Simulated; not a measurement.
# CS2: under pressure

Aim: for CS2, follow cell and modes under pressure.

Program: an electronic-structure code. Level of theory: DFT PBE+D3(BJ), scalar-relativistic, plane waves, PAW. These are calculated values, not measurements.

## 1. The system as given

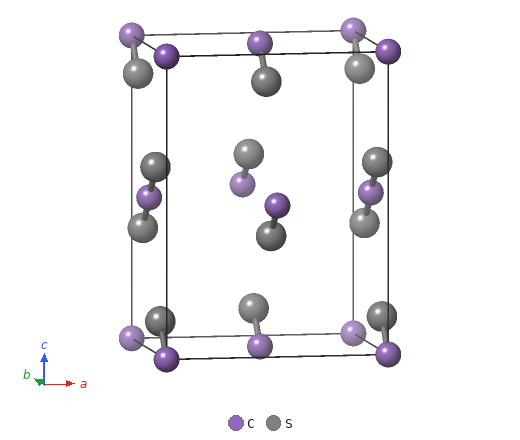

Start, viewed slightly off an axis; carbon purple, sulfur grey. Atoms on the faces are drawn again on the opposite ones. The cell drawn here is the conventional one.

Structure file:

```cif
data_structure
_symmetry_space_group_name_H-M 'P 1'
_symmetry_Int_Tables_number 1
_cell_length_a 4.7178
_cell_length_b 4.7178
_cell_length_c 9.8513
_cell_angle_alpha 90.000
_cell_angle_beta 90.000
_cell_angle_gamma 78.793
_cell_volume 215.09
loop_
_atom_site_label
_atom_site_type_symbol
_atom_site_fract_x
_atom_site_fract_y
_atom_site_fract_z
_atom_site_occupancy
C1 C 0.00000 0.00000 0.00000 1
C2 C 0.50000 0.50000 0.50000 1
S1 S 0.81848 0.18152 0.11313 1
S2 S 0.68152 0.31848 0.61313 1
S3 S 0.31848 0.68152 0.38687 1
S4 S 0.18152 0.81848 0.88687 1
```

It goes back to an entry of the Materials Project, which need not be the stable form.

## 2. Relaxing at 5 GPa

What is minimised here is the enthalpy; the energy can go up as the cell is squeezed.

input.yaml reads:

```yaml
crystal:
  lattice:
    - [3.645788, -2.994314, 0.0]
    - [3.645788, 2.994314, 0.0]
    - [0.0, 0.0, 9.851257]
  atoms:
    - { symbol: C, position: [0.0, 0.0, 0.0] }
    - { symbol: C, position: [0.5, 0.5, 0.5] }
    - { symbol: S, position: [0.818479, 0.181521, 0.113133] }
    - { symbol: S, position: [0.681521, 0.318479, 0.613133] }
    - { symbol: S, position: [0.318479, 0.681521, 0.386867] }
    - { symbol: S, position: [0.181521, 0.818479, 0.886867] }
basis:
  ecutwfc: 420
kpoints:
  mp_grid: { grid: [4, 4, 2] }
hamiltonian:
  xc: pbe
  dispersion: d3bj
scf:
  occupations: { method: gaussian, width: 0.1 }
output:
  forces: true
  stress: true
  eigenvalues: true
relax:
  adjacent_minimum: "off"
  f_tol: 0.05
  max_steps: 60
  cell: { stress_tol: 0.3, p_target: 5.0 }
```

Command:

```sh
> dft run input.yaml --threads 4 --pin off --max-ram 10240MiB --backend cpu --events-out ev --progress --plain --runs-dir out
```

Standard output:

```text
Warning: RAYON_NUM_THREADS=4 ignored (pool sized by the plan → 4); use --threads N
Engine: dft, x86_64-unknown-linux-gnu
Pseudopotentials: kind: paw
Pseudopotential: C, paw, valence charge 4, recommended cutoff 420 eV (normal), C.paw
Pseudopotential: S, paw, valence charge 6, recommended cutoff 420 eV (normal), S.paw
Functional definition: PBE
  parameter kappa = 0.804
  parameter beta = 0.06672455060314922
  exchange = pbe_x(kappa = kappa, mu = beta*pi^2/3)
  correlation = pbe_c(beta = beta)
Crystal: 6 atoms, lattice volume = 215.085 Å³
Basis set: ecut = 420 eV, 4159 PW (Γ), exchange–correlation on 64×64×144 points (8 copies of the dense FFT grid, shifted against one another)
Bands: 22, of which v1, the nominal top of the filled ones, is band 16 counted from 1 (15 counted from 0)
Symmetry: 8 space group operations
Space group: Cmce (ITA 64), of the structure as read, at distance tolerance 6.0e-5 Å
k-points: 14 of 32
Non-local potential: C, projectors of the file, l = 0: 2, l = 1: 2, l = 2: 1
Non-local potential: S, projectors of the file, l = 0: 2, l = 1: 2, l = 2: 2
PAW form: soft (Blöchl's): semilocal exchange-correlation on the pseudo side does not see the compensation charge
PAW one-centre angular grid: C, 110 points (default); XC on 64 Gauss nodes
PAW one-centre angular grid: S, 110 points (default); XC on 64 Gauss nodes
Initial density: superposition of atomic densities (neutral atoms: chi_scale 0, normalization atom), corrected by the library's trained network
Initial wavefunctions: pseudopotential atomic-orbital guess
Functional: x = pbe(κ = 0.804, μ = 0.2195149727645171), c = pbe(β = 0.06672455060314922)
SCF iter   1: F=—  HF=-4109.018152 eV  |F-HF|=—  |Δ(HF+E_count)|=         —  Δρ=2.30e-3  dr2=1.25e-2  ethr=1.77e-3  ⟨swp⟩=7.6  Hψ=1742  notcnv=0
preconditioner: auto → Resta (q_TF=auto, 1.986 Å⁻¹)  ε∞=3.0  [insulator: Δε(μ)=3.446 eV  Ē_g=10.148 eV  σ=0.100 eV  W_gap=1.00  n_scr=32 (ndim 8)  ℏωp=14.3 eV  f_vac=0.192  D(μ)=0.00/eV (n_scr^D=0)  ε∞_Penn≈3.0]
SCF iter   2: F=—  HF=-4109.005458 eV  |F-HF|=—  |Δ(HF+E_count)|=   1.27e-2  Δρ=9.49e-4  dr2=2.83e-3  ethr=3.92e-5  ⟨swp⟩=2.4  Hψ=640  notcnv=0
SCF iter   3: F=—  HF=-4109.005536 eV  |F-HF|=—  |Δ(HF+E_count)|=   7.80e-5  Δρ=4.62e-4  dr2=2.89e-4  ethr=8.85e-6  ⟨swp⟩=3.0  Hψ=553  notcnv=0
SCF iter   4: F=—  HF=-4109.006593 eV  |F-HF|=—  |Δ(HF+E_count)|=   1.06e-3  Δρ=8.48e-5  dr2=2.66e-5  ethr=9.02e-7  ⟨swp⟩=2.0  Hψ=504  notcnv=0
SCF iter   5: F=—  HF=-4109.006926 eV  |F-HF|=—  |Δ(HF+E_count)|=   3.33e-4  Δρ=2.51e-5  dr2=2.09e-6  ethr=8.30e-8  ⟨swp⟩=2.0  Hψ=448  notcnv=0
SCF iter   6: F=—  HF=-4109.006927 eV  |F-HF|=—  |Δ(HF+E_count)|=   1.14e-6  Δρ=6.52e-6  dr2=1.44e-7  ethr=6.54e-9  ⟨swp⟩=2.0  Hψ=418  notcnv=0
SCF iter   7: F=-4109.006927 eV  HF=-4109.006927 eV  |F-HF|=2.93e-9  |Δ(HF+E_count)|=   8.59e-8  Δρ=8.60e-7  dr2=1.88e-9  ethr=3.13e-10  ⟨swp⟩=9.8  Hψ=1472  notcnv=0
SCF 1 converged in 7 iterations: F = -4109.006927 eV  dr2 = 1.88e-9
relax step   1: F+E_penalty+E_count = -4109.00692699 eV  Δ(F+E_penalty+E_count) = +0.000e0 eV  max|allowed force component| = 1.967e-1 eV/Å  Δτ_max = 0.0000 Å  P = -0.184 GPa  Ω = 215.085 Å³  (7 SCF iters, dr2 threshold 1.00e-7 eV, accepted)
Crystal: 6 atoms, lattice volume = 187.113 Å³
Basis set: ecut = 420 eV, 3677 PW (Γ), exchange–correlation on 64×64×144 points (8 copies of the dense FFT grid, shifted against one another)
Initial density: handed on by an earlier stage of this run
Initial wavefunctions: those handed on with the density
iter 1 solved again at ethr=4.01e-4 eV; its pass at ethr=3.10e-3 eV (dr2=1.28e-1 eV) is discarded
SCF iter   1: F=—  HF=-4109.145736 eV  |F-HF|=—  |Δ(HF+E_count)|=         —  Δρ=7.05e-3  dr2=1.16e-1  ethr=4.01e-4  ⟨swp⟩=1.9  Hψ=1857  notcnv=0
preconditioner: auto → Resta (q_TF=auto, 2.033 Å⁻¹)  ε∞=3.2  [insulator: Δε(μ)=3.251 eV  Ē_g=10.247 eV  σ=0.100 eV  W_gap=1.00  n_scr=32 (ndim 8)  ℏωp=15.4 eV  f_vac=0.068  D(μ)=0.00/eV (n_scr^D=0)  ε∞_Penn≈3.2]
SCF iter   2: F=—  HF=-4109.118559 eV  |F-HF|=—  |Δ(HF+E_count)|=   2.72e-2  Δρ=3.64e-3  dr2=1.88e-2  ethr=3.62e-4  ⟨swp⟩=2.1  Hψ=507  notcnv=0
SCF iter   3: F=—  HF=-4109.115114 eV  |F-HF|=—  |Δ(HF+E_count)|=   3.44e-3  Δρ=1.53e-3  dr2=3.64e-3  ethr=5.86e-5  ⟨swp⟩=3.0  Hψ=567  notcnv=0
SCF iter   4: F=—  HF=-4109.114786 eV  |F-HF|=—  |Δ(HF+E_count)|=   3.28e-4  Δρ=3.14e-4  dr2=1.51e-4  ethr=1.14e-5  ⟨swp⟩=3.0  Hψ=560  notcnv=0
SCF iter   5: F=—  HF=-4109.115259 eV  |F-HF|=—  |Δ(HF+E_count)|=   4.73e-4  Δρ=4.67e-5  dr2=4.17e-6  ethr=4.72e-7  ⟨swp⟩=2.1  Hψ=447  notcnv=0
SCF iter   6: F=-4109.115268 eV  HF=-4109.115268 eV  |F-HF|=1.54e-7  |Δ(HF+E_count)|=   9.74e-6  Δρ=7.06e-6  dr2=8.01e-8  ethr=1.87e-9  ⟨swp⟩=8.0  Hψ=1583  notcnv=0
SCF 2 converged in 6 iterations: F = -4109.115268 eV  dr2 = 8.01e-8
relax step   2: F+E_penalty+E_count = -4109.11526842 eV  Δ(F+E_penalty+E_count) = -1.083e-1 eV  max|allowed force component| = 2.852e-1 eV/Å  Δτ_max = 0.0684 Å  P = +0.176 GPa  Ω = 187.113 Å³  energy of the carried Pulay correction = +9.198e-3 eV  (6 SCF iters, dr2 threshold 6.00e-7 eV, accepted)
Crystal: 6 atoms, lattice volume = 163.085 Å³
Basis set: ecut = 420 eV, 3161 PW (Γ), exchange–correlation on 64×64×144 points (8 copies of the dense FFT grid, shifted against one another)
iter 1 solved again at ethr=4.20e-4 eV; its pass at ethr=3.10e-3 eV (dr2=1.35e-1 eV) is discarded
SCF iter   1: F=—  HF=-4109.211105 eV  |F-HF|=—  |Δ(HF+E_count)|=         —  Δρ=7.60e-3  dr2=1.22e-1  ethr=4.20e-4  ⟨swp⟩=1.4  Hψ=1837  notcnv=0
preconditioner: auto → Resta (q_TF=auto, 2.080 Å⁻¹)  ε∞=3.5  [insulator: Δε(μ)=2.970 eV  Ē_g=10.330 eV  σ=0.100 eV  W_gap=1.00  n_scr=30 (ndim 8)  ℏωp=16.4 eV  f_vac=0.008  D(μ)=0.00/eV (n_scr^D=0)  ε∞_Penn≈3.5]
SCF iter   2: F=—  HF=-4109.182383 eV  |F-HF|=—  |Δ(HF+E_count)|=   2.87e-2  Δρ=3.43e-3  dr2=1.92e-2  ethr=3.80e-4  ⟨swp⟩=1.9  Hψ=444  notcnv=0
SCF iter   3: F=—  HF=-4109.178030 eV  |F-HF|=—  |Δ(HF+E_count)|=   4.35e-3  Δρ=6.12e-4  dr2=4.85e-4  ethr=6.00e-5  ⟨swp⟩=2.9  Hψ=556  notcnv=0
SCF iter   4: F=—  HF=-4109.178302 eV  |F-HF|=—  |Δ(HF+E_count)|=   2.72e-4  Δρ=7.54e-5  dr2=1.23e-5  ethr=1.52e-6  ⟨swp⟩=2.5  Hψ=498  notcnv=0
iter 5 did not close the SCF: its close was put off for the readings that it lacked (scf_convergence_deferred on its scf_iter line)
SCF iter   5: F=-4109.178324 eV  HF=-4109.178324 eV  |F-HF|=5.31e-7  |Δ(HF+E_count)|=   2.19e-5  Δρ=1.63e-5  dr2=3.73e-7  ethr=3.83e-8  ⟨swp⟩=2.0  Hψ=504  notcnv=0
SCF iter   6: F=-4109.178324 eV  HF=-4109.178324 eV  |F-HF|=4.46e-8  |Δ(HF+E_count)|=   6.32e-7  Δρ=2.78e-6  dr2=1.27e-8  ethr=1.17e-9  ⟨swp⟩=4.1  Hψ=1424  notcnv=0
SCF 3 converged in 6 iterations: F = -4109.178324 eV  dr2 = 1.27e-8
relax step   3: F+E_penalty+E_count = -4109.17832418 eV  Δ(F+E_penalty+E_count) = -6.306e-2 eV  max|allowed force component| = 4.077e-1 eV/Å  Δτ_max = 0.0668 Å  P = +0.949 GPa  Ω = 163.085 Å³  energy of the carried Pulay correction = +1.819e-2 eV  (6 SCF iters, dr2 threshold 6.00e-7 eV, accepted)
[... 12 lines left out ...]
relax step   4: F+E_penalty+E_count = -4109.17842759 eV  Δ(F+E_penalty+E_count) = -1.034e-4 eV  max|allowed force component| = 1.068e-1 eV/Å  Δτ_max = 0.0759 Å  P = +0.980 GPa  Ω = 142.757 Å³  energy of the carried Pulay correction = +2.674e-2 eV  (6 SCF iters, dr2 threshold 6.00e-7 eV, accepted)
[... 11 lines left out ...]
relax step   5: F+E_penalty+E_count = -4109.01281890 eV  Δ(F+E_penalty+E_count) = +1.656e-1 eV  max|allowed force component| = 6.224e-1 eV/Å  Δτ_max = 0.0517 Å  P = +4.649 GPa  Ω = 125.361 Å³  energy of the carried Pulay correction = +3.487e-2 eV  (6 SCF iters, dr2 threshold 6.00e-7 eV, accepted)
[... 12 lines left out ...]
relax step   6: F+E_penalty+E_count = -4108.77539813 eV  Δ(F+E_penalty+E_count) = +2.374e-1 eV  max|allowed force component| = 1.383e-1 eV/Å  Δτ_max = 0.0793 Å  P = +4.916 GPa  Ω = 113.577 Å³  energy of the carried Pulay correction = +4.084e-2 eV  (6 SCF iters, dr2 threshold 6.00e-7 eV, accepted)
[... 12 lines left out ...]
relax step   7: F+E_penalty+E_count = -4108.61614191 eV  Δ(F+E_penalty+E_count) = +1.593e-1 eV  max|allowed force component| = 5.223e-1 eV/Å  Δτ_max = 0.1948 Å  P = +4.891 GPa  Ω = 110.545 Å³  energy of the carried Pulay correction = +4.244e-2 eV  (6 SCF iters, dr2 threshold 6.00e-7 eV, rejected (line search))
[... 12 lines left out ...]
relax step   8: F+E_penalty+E_count = -4108.76817199 eV  Δ(F+E_penalty+E_count) = +7.226e-3 eV  max|allowed force component| = 4.446e-2 eV/Å  Δτ_max = 0.0372 Å  P = +5.083 GPa  Ω = 112.631 Å³  energy of the carried Pulay correction = +4.134e-2 eV  (7 SCF iters, accepted)
Basis set: ecut = 420 eV, 2207 PW (Γ), exchange–correlation on 50×50×120 points (8 copies of the dense FFT grid, shifted against one another)
Initial wavefunctions: pseudopotential atomic-orbital guess (no wavefunctions were taken with the density)
iter 1 solved again at ethr=1.68e-6 eV; its pass at ethr=3.10e-3 eV (dr2=5.37e-4 eV) is discarded
SCF iter   1: F=—  HF=-4108.760143 eV  |F-HF|=—  |Δ(HF+E_count)|=         —  Δρ=3.61e-4  dr2=1.79e-5  ethr=1.68e-6  ⟨swp⟩=3.0  Hψ=2481  notcnv=0
preconditioner: auto → none  [insulator: Δε(μ)=1.719 eV  Ē_g=10.458 eV  σ=0.100 eV  W_gap=1.00  n_scr=16 (ndim 8)  ℏωp=19.8 eV  f_vac=0.000  D(μ)=0.00/eV (n_scr^D=0)  ε∞_Penn≈4.6]
SCF iter   2: F=—  HF=-4108.760276 eV  |F-HF|=—  |Δ(HF+E_count)|=   1.33e-4  Δρ=1.80e-4  dr2=3.44e-6  ethr=5.59e-8  ⟨swp⟩=2.3  Hψ=507  notcnv=0
SCF iter   3: F=—  HF=-4108.760300 eV  |F-HF|=—  |Δ(HF+E_count)|=   2.41e-5  Δρ=1.78e-5  dr2=5.52e-8  ethr=1.07e-8  ⟨swp⟩=2.0  Hψ=509  notcnv=0
SCF iter   4: F=—  HF=-4108.760300 eV  |F-HF|=—  |Δ(HF+E_count)|=   2.42e-7  Δρ=2.12e-6  dr2=4.30e-9  ethr=1.73e-10  ⟨swp⟩=2.0  Hψ=532  notcnv=0
iter 5 did not close the SCF: its close was put off for the readings that it lacked (scf_convergence_deferred on its scf_iter line)
SCF iter   5: F=-4108.760300 eV  HF=-4108.760300 eV  |F-HF|=2.64e-11  |Δ(HF+E_count)|=  1.91e-10  Δρ=5.03e-7  dr2=1.79e-10  ethr=1.34e-11  ⟨swp⟩=2.0  Hψ=449  notcnv=0
SCF iter   6: F=-4108.760300 eV  HF=-4108.760300 eV  |F-HF|=1.82e-12  |Δ(HF+E_count)|=  3.18e-11  Δρ=9.37e-8  dr2=7.70e-12  ethr=1.00e-12  ⟨swp⟩=2.3  Hψ=1062  notcnv=0
SCF 9 converged in 6 iterations: F = -4108.760300 eV  dr2 = 7.70e-12
relax step   9: F+E_penalty+E_count = -4108.76030015 eV  Δ(F+E_penalty+E_count) = +7.872e-3 eV  max|allowed force component| = 4.560e-2 eV/Å  Δτ_max = 0.0000 Å  P = +5.009 GPa  Ω = 112.631 Å³  stress off target by 2.14e-1 GPa  SCF on the basis re-selected at this cell (its energy is not comparable with the rows above)  (6 SCF iters)
basis re-selected at this cell: Δ(F+E_penalty+E_count) = +7.872e-3 eV, ΔP = -0.074 GPa vs the last step (what re-selecting the basis moved, of the pressure what is left beyond the Pulay correction that the steps carried, after the strain that the cell walked since its last selection, with what the two solves' SCF thresholds leave and, on support functions, any second-order correction that the steps lacked; it is no measure of the basis error at this ecutwfc). The dense FFT grid was sized anew with the basis: this SCF ran on 25×25×60 points, the steps before it on 32×32×72, so part of this shift can come from that change (see relax.cell in the input reference). This SCF's stress stands 2.14e-1 GPa from its target on what of the cell is left free (relax.cell.stress_tol is 3.00e-1 GPa) and its largest allowed force component is 4.56e-2 eV/Å (relax.f_tol is 5.00e-2 eV/Å): within both
SCF converged after 6 iterations
Free energy (F): -4108.760300 eV
Harris-Foulkes:  -4108.760300 eV  (|F-HF|=1.82e-12)
Internal energy: -4108.760300 eV  (E = F + TS)
E sigma→0 (E₀):  -4108.760300 eV
Fermi energy:    4.690820 eV
--- Per-component energies (eV) ---
  E_band       = -80.724228
  E_kinetic    = 600.488230
  E_local      = -864.018131  (includes V_loc(G=0)·N_el)
  E_nonlocal   = 172.526347
  E_hartree    = 252.752358
  E_xc         = -479.952743
  E_vxc        = -462.291980  (∫ρ·V_xc dr)
  E_paw        = -2599.625360  (= ΣΔE_a)
  E_vpaw       = -32.933459  (= ΣTr[D̂ρ^β])
  E_aug_tail   = 0.000020  (compensation charges beyond the density's cutoff)
  E_ewald      = -1189.528542
  E_disp       = -1.402479  (pairwise vdW)
  E_smearing   = -0.000000  (= −TS)
  E_closure    = 0.000000  (closes the sum)
  Σ components = -4108.760300   (vs F -4108.760300, Δ=0.00e0)
--- Forces (eV/Å), atoms counted from 1 ---
  atom   1  C      0.00000000    -0.00000000     0.00000000
  atom   2  C      0.00000000    -0.00000000     0.00000000
  atom   3  S      0.00000000     0.01946379     0.04559852
  atom   4  S      0.00000000    -0.01946379     0.04559852
  atom   5  S      0.00000000     0.01946379    -0.04559852
  atom   6  S      0.00000000    -0.01946379    -0.04559852
  max |Σ_I F_I| component: 6.94e-18 eV/Å
--- Stress (GPa, compression-positive) ---
        4.923145       0.000000      -0.000000
        0.000000       4.889050       0.000000
       -0.000000       0.000000       5.213927
  P = ⅓ Tr σ = 5.0087 GPa (50.087 kbar)
--- Band table (eV; the first three rows and the last of 14) ---
  k-point 0: bands = ["-12.3455", "-11.9500", "-9.9360", "-9.2722", "-3.6243", "-2.4047", "-2.1327", "-0.4185", "0.8877", "1.0277", "1.1317", "1.3869", "2.1461", "2.3519", "2.4196", "3.3592", "5.5502", "6.0093", "6.9123", "7.7485", "9.7569", "10.0310"]
  k-point 1: bands = ["-12.1705", "-12.1705", "-9.5850", "-9.5850", "-3.2690", "-3.2690", "-0.9571", "-0.9571", "0.7628", "0.7628", "1.2368", "1.2368", "2.3660", "2.3660", "2.8474", "2.8474", "6.2650", "6.2650", "6.7549", "6.7549", "10.5877", "10.5877"]
  k-point 2: bands = ["-12.1214", "-11.8195", "-9.8699", "-9.4299", "-3.6945", "-2.6245", "-1.8286", "-1.1816", "0.0489", "0.1982", "0.9078", "1.1252", "2.3875", "2.8467", "3.1379", "3.3395", "5.8444", "6.4762", "7.0090", "7.3514", "10.1612", "10.7225"]
  k-point 13: bands = ["-11.5062", "-11.5062", "-9.6122", "-9.6122", "-3.4303", "-3.4303", "-1.3431", "-1.3431", "-1.0003", "-1.0003", "-0.0551", "-0.0551", "1.9747", "1.9747", "2.5529", "2.5529", "7.1788", "7.1788", "7.7178", "7.7178", "9.7736", "9.7736"]
--- Relaxed structure (8 steps of the walk, 7 accepted, 1 SCFs on fresh bases) ---
  F+E_penalty+E_count = -4108.76030015 eV   max|allowed force component| = 4.560e-2 eV/Å   (the final SCF, on the basis selected at the relaxed cell)
  cell:  # Å, volume = 112.6309 Å³
    - [2.745173481194482, -2.496139662270919, 0.0]
    - [2.745173481194482, 2.496139662270919, 0.0]
    - [0.0, 0.0, 8.21843278243481]
  atoms:
    - { symbol: C, position: [-3.862261330367728e-19, 3.862261330367728e-19, -8.804579334275854e-20] }
    - { symbol: C, position: [0.5, 0.5, 0.5] }
    - { symbol: S, position: [0.7733060996567195, 0.22669390034328052, 0.12997848571633824] }
    - { symbol: S, position: [0.7266939003432806, 0.2733060996567196, 0.6299784857163382] }
    - { symbol: S, position: [0.2733060996567196, 0.7266939003432806, 0.3700215142836617] }
    - { symbol: S, position: [0.22669390034328052, 0.7733060996567195, 0.8700215142836618] }
```

Wall time 26 s (4 threads of Intel Xeon at 2.50GHz (Skylake/Cascade Lake), shared host); peak memory 0.54 GiB.

Step by step:

| step | E - E(step 1) (eV/cell) | largest force component (eV/Å) | pressure (GPa) | volume (Å³) |
| --- | --- | --- | --- | --- |
| 1 | 0.0000 | 0.1967 | -0.18 | 215.09 |
| 2 | -0.1083 | 0.2852 | 0.18 | 187.11 |
| 3 | -0.1714 | 0.4077 | 0.95 | 163.08 |
| 4 | -0.1715 | 0.1068 | 0.98 | 142.76 |
| 5 | -0.0059 | 0.6224 | 4.65 | 125.36 |
| 6 | 0.2315 | 0.1383 | 4.92 | 113.58 |
| 7 | 0.3908 | 0.5223 | 4.89 | 110.55 |
| 8 | 0.2388 | 0.0445 | 5.08 | 112.63 |
| 9 | 0.2466 | 0.0456 | 5.01 | 112.63 |

Step 1 is the start. Step 9 repeats the geometry before it on a plane-wave basis chosen anew for that cell, so its energy need not be comparable with the rows above. Step 7 was tried and not accepted.

Lengths and angles in the start's conventional setting:

«Before» is this run's own start.

|  | before | after | change |
| --- | --- | --- | --- |
| a (Å) | 7.292 | 5.490 | -24.7 % |
| b (Å) | 5.989 | 4.992 | -16.6 % |
| c (Å) | 9.851 | 8.218 | -16.6 % |
| volume (Å³/atom) | 35.85 | 18.77 | -47.6 % |
| shortest distance (Å) | 1.557 | 1.556 | 0.0 % |
| space group (0.01 Å) | Cmce | Cmce | same |

The run keeps the 8 symmetry operations of the start, so it could not have lowered the symmetry.

(Part 1 of 4 ends here.)
